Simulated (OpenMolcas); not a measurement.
**Multiconfigurational calculation, with input and output: Pa⁴⁺**

Pa⁴⁺, among 8 point charges of −1 e at 2.38 Å, hexagonal bipyramid (D6h), axial distortion 0.88, whose field is part of the energies. Computed at this level: state-averaged CASSCF, active space 1 electron in the shell 5f, basis ANO-RCC-VDZP, DKH2 scalar Hamiltonian, spin-orbit coupling by RASSI with atomic mean-field integrals (OpenMolcas).

The input:
```
&GATEWAY
Coord
1

Pa 0.0 0.0 0.0
Basis=ANO-RCC-VDZP
Group=XYZ
NoMove
AngMom=0.0 0.0 0.0
AMFI
XField
4 Angstrom 0
2.380000 0.000000 0.000000 -1.000000
1.190000 2.061140 0.000000 -1.000000
1.190000 -2.061140 0.000000 -1.000000
0.000000 0.000000 2.094400 -1.000000
&SEWARD
&RASSCF
FileOrb=start.orb
Symmetry=2
Spin=2
nActEl=1 0 0
Inactive=21 22
Ras2=0 7
CIRoot=7 7 1
SDav=7
CIMx=300
Iter=120 100
PrWF=0.3
OrbListing=Nothing
MaxOrb=0
>>> COPY $Project.JobIph JOB001
&RASSI
NrOfJobIphs=1 7
1 2 3 4 5 6 7
IphNames
JOB001
EJob
SpinOrbit
DIPRint=1.0
SOCoupling=1000.0
Subsets=2
Property=9
'ANGMOM' 1 'ANGMOM' 2 'ANGMOM' 3 'MLTPL  1' 1 'MLTPL  1' 2 'MLTPL  1' 3
'AMFI' 1 'AMFI' 2 'AMFI' 3
SOProperty=3
'ANGMOM' 1 'ANGMOM' 2 'ANGMOM' 3
```

The file start.orb holds starting orbitals from an earlier step. A driver script formed the levels outside the program, from RASSI's spin-orbit matrix and the active-space energies, averaged over the components of each term or state.

Hardware: 1 thread of Arm Neoverse V1, 24 GiB of memory available, shared host.

Command:
```bash
OMP_NUM_THREADS=1 MOLCAS_MEM=2252 MOLCAS_PROJECT=a pymolcas a.inp > a.log  # once for each step of the input, in one work folder
```

Output (extracts):
```
--- SEWARD ---
Basis set label: PA.ANO-RCC...8S7P5D3F1G.

      Electronic valence basis set:
      ------------------
      Associated Effective Charge  91.000000 au
      Associated Actual Charge     91.000000 au
      Nuclear Model: Point charge

      Shell  nPrim  nBasis  Cartesian Spherical Contaminant
         s      27       8        X
         p      24       7        X
         d      18       5                 X
         f      14       3                 X
         g       6       1                 X
                  Relativistic Douglas-Kroll-Hess integrals:
                    - DKH order of Hamiltonian: 2
                    - DKH order of Properties : 0
                  Atomic mean-field integrals
--- RASSCF ---
Wave function specifications:
      -----------------------------

      Number of closed shell electrons          86
      Number of electrons in active shells       1
      Max number of holes in RAS1 space          0
      Max nr of electrons in RAS3 space          0
      Number of inactive orbitals               43
      Number of active orbitals                  7
      Number of secondary orbitals              34
      Spin quantum number                      0.5
      State symmetry                             2
Orbital specifications:
      -----------------------

      Symmetry species                           1   2
                                                ag  au
      Frozen orbitals                            0   0
      Inactive orbitals                         21  22
      Active orbitals                            0   7
      RAS1 orbitals                              0   0
      RAS2 orbitals                              0   7
      RAS3 orbitals                              0   0
      Secondary orbitals                        21  13
      Deleted orbitals                           0   0
      Number of basis functions                 42  42
      Number of CSFs                             7
      Number of root(s) required                 7
      Iter CI   SX   CI       RASSCF       Energy    max ROT     max BLB   max BLB  Level Ln srch  Step   QN
          iter iter root      energy       change     param      element    value   shift minimum  type update
 Nr of preliminary CI iterations:   1
      Total energies have been shifted. Add               -27000.00 au
        1   1    8    0  -182.69574263    0.00E+00   1.50E-01*  21  31 2  2.05E-01*  0.28   0.00    SX    NO
        2   1    8    0  -182.78257672   -8.68E-02*  1.45E-02   17  30 1  5.44E-02*  0.41   0.00    SX    NO
        3   1    7    0  -182.78623923   -3.66E-03*  3.63E-03   21  31 2  1.37E-02*  0.40   0.00    SX    NO
        4   1    7    0  -182.78649864   -2.59E-04*  1.08E-03   21  31 2  3.58E-03*  0.40   0.00    SX    NO
        5   1    6    0  -182.78652602   -2.74E-05*  4.84E-04   22  26 2  1.42E-03*  0.40   1.45    LS   YES
        6   1    6    0  -182.78652891   -2.89E-06*  3.55E-04   18  31 1 -1.07E-03*  0.40   1.00    QN   YES
        7   1    5    0  -182.78653090   -1.99E-06* -1.58E-04   22  26 2  3.78E-04*  0.40   1.07    QN   YES
        8   1    5    0  -182.78653109   -1.91E-07* -1.02E-04   22  26 2  1.49E-04*  0.40   1.64    LS   YES
        9   1    4    0  -182.78653113   -3.46E-08*  1.77E-05   19  32 1  6.80E-05   0.40   1.00    QN   YES
       10   1    4    0  -182.78653114   -6.51E-09  -4.92E-06   19  32 1  9.19E-06   0.40   1.15    QN   YES
      Convergence after 10 iterations
       11   1    4    0  -182.78653114   -2.29E-10  -4.92E-06   22  39 2  1.98E-06   0.40   1.15    QN   YES
      Natural orbitals and occupation numbers for root  1
      sym 2:  -0.000000  -0.000000   0.000000  -0.000000  -0.000000   1.000000  -0.000000
      Natural orbitals and occupation numbers for root  2
      sym 2:   0.000000   1.000000   0.000000   0.000000   0.000000   0.000000   0.000000
      Natural orbitals and occupation numbers for root  3
      sym 2:   0.000000   0.000000  -0.000000  -0.000000   1.000000   0.000000   0.000000
::    RASSCF root number  1 Total energy: -27182.79251414
::    RASSCF root number  2 Total energy: -27182.79251414
::    RASSCF root number  3 Total energy: -27182.78659801
::    RASSCF root number  4 Total energy: -27182.78659801
::    RASSCF root number  5 Total energy: -27182.78496817
::    RASSCF root number  6 Total energy: -27182.78189309
::    RASSCF root number  7 Total energy: -27182.78063239
--- RASSI ---
SPIN-FREE ENERGIES:
  (Shifted by EMIN (a.u.) =     -27182.7925141387)

 SF State       Relative EMIN(au)   Rel lowest level(eV)    D:o, cm**(-1)      L_eff

     1             0.0000000000        0.0000000000              0.0000         3.0
     2             0.0000000030        0.0000000823              0.0007         3.0
     3             0.0059161242        0.1609859412           1298.4392         3.0
     4             0.0059161260        0.1609859903           1298.4396         3.0
     5             0.0075459708        0.2053363249           1656.1492         3.0
     6             0.0106210461        0.2890133865           2331.0502         3.0
     7             0.0118817498        0.3233188823           2607.7427         3.0
     Dipole printing threshold changed to   1.00000000E+00
Eigenvalues of complex Hamiltonian:
   -----------------------------------
  (Shifted by EMIN (a.u.) =     -27182.7925141387)

 SO State       Relative EMIN(au)   Rel lowest level(eV)    D:o, cm**(-1)     J-value

     1            -0.0149351678        0.0000000000              0.0000         2.1
     2            -0.0149351678        0.0000000000              0.0000         2.1
     3            -0.0094217134        0.1500287380           1210.0634         1.2
     4            -0.0094217134        0.1500287380           1210.0634         1.2
     5            -0.0084446421        0.1766162031           1424.5057         2.5
     6            -0.0084446421        0.1766162031           1424.5057         2.5
     7             0.0139563430        0.7861780615           6340.9537         2.6
     8             0.0139563430        0.7861780615           6340.9537         2.6
     9             0.0168705371        0.8654773207           6980.5454         3.2
    10             0.0168705371        0.8654773207           6980.5454         3.2
    11             0.0218065992        0.9997944140           8063.8858         1.4
    12             0.0218065992        0.9997944140           8063.8858         1.4
    13             0.0220490638        1.0063922125           8117.1006         3.5
    14             0.0220490638        1.0063922125           8117.1006         3.5
Weights of the five most important spin-orbit-free states for each spin-orbit state.

 SO State  Total energy (au)           Spin-free states, spin, and weights
 -------------------------------------------------------------------------------------------------------
    1        -0.014935       1 0.5  0.3937    2 0.5  0.3937    3 0.5  0.1063    4 0.5  0.1063    6 0.5  0.0000
    2        -0.014935       1 0.5  0.3937    2 0.5  0.3937    3 0.5  0.1063    4 0.5  0.1063    6 0.5  0.0000
    3        -0.009422       5 0.5  0.4121    6 0.5  0.3390    2 0.5  0.1244    1 0.5  0.1244    3 0.5  0.0000
    4        -0.009422       5 0.5  0.4121    6 0.5  0.3390    2 0.5  0.1244    1 0.5  0.1244    3 0.5  0.0000
    5        -0.008445       7 0.5  0.3334    4 0.5  0.3333    3 0.5  0.3333    6 0.5  0.0000    5 0.5  0.0000
    6        -0.008445       7 0.5  0.3334    4 0.5  0.3333    3 0.5  0.3333    6 0.5  0.0000    5 0.5  0.0000
    7         0.013956       1 0.5  0.3732    2 0.5  0.3732    5 0.5  0.1773    6 0.5  0.0762    3 0.5  0.0000
    8         0.013956       1 0.5  0.3732    2 0.5  0.3732    5 0.5  0.1773    6 0.5  0.0762    3 0.5  0.0000
    9         0.016871       3 0.5  0.3937    4 0.5  0.3937    2 0.5  0.1063    1 0.5  0.1063    5 0.5  0.0000
   10         0.016871       3 0.5  0.3937    4 0.5  0.3937    2 0.5  0.1063    1 0.5  0.1063    5 0.5  0.0000
   11         0.021807       6 0.5  0.5848    5 0.5  0.4106    2 0.5  0.0023    1 0.5  0.0023    7 0.5  0.0000
   12         0.021807       6 0.5  0.5848    5 0.5  0.4106    2 0.5  0.0023    1 0.5  0.0023    7 0.5  0.0000
```

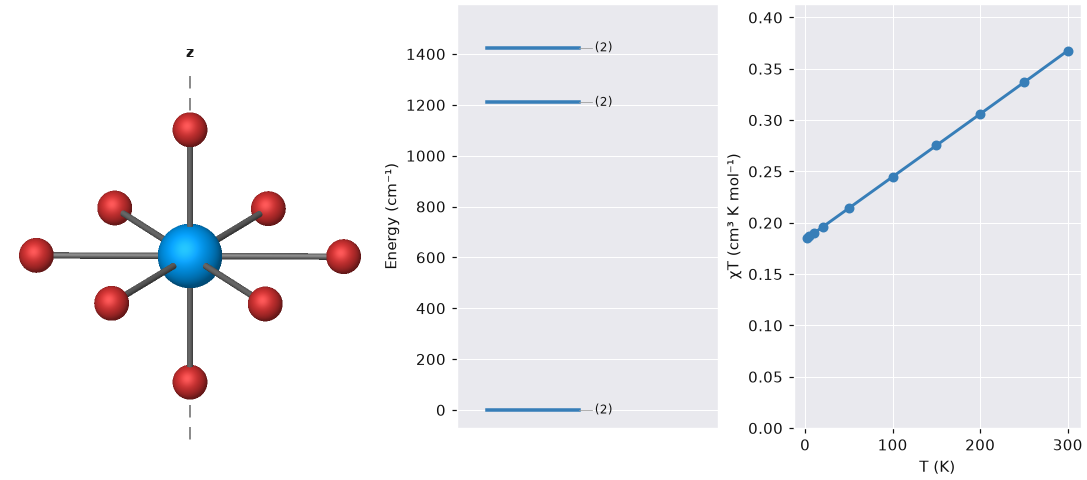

Fig. 1: Pa⁴⁺ (5f) among 8 point charges of −1 e at 2.38 Å, arranged as: hexagonal bipyramid (D6h), axial distortion 0.88, with its levels and susceptibility. Labels give the representation in O, Td, D4 or D3 as the site allows (double group for half-integer spin) where it could be assigned and, in brackets, the degeneracy; spin-free states, where drawn, share the zero of the spin-orbit levels. Powder susceptibility by Van Vleck's formula. The ground level is a Kramers doublet, 100 % from states of spin multiplicity 2, effective J = 2.51, with |mJ| = 3/2 the largest share (100 %). Its principal g values are 0.00, 0.00 and 2.42, easy-axis. The next level lies at 1,210 cm⁻¹. The lowest J multiplet spreads over 1,420 cm⁻¹. χT is 0.185 cm³ K mol⁻¹ at 2 K and 0.368 at 300 K, an effective moment of 1.72 μB.

Summary:

- outcome: converged
- energy of the lowest spin-free term: −27182.79251 hartree
- energy of the lowest spin-orbit level: −27182.80745 hartree
- largest spread among components of a term: 0.0 cm⁻¹
- wall time: 2.4 s

Notes:

Limits: point charges have no covalency.
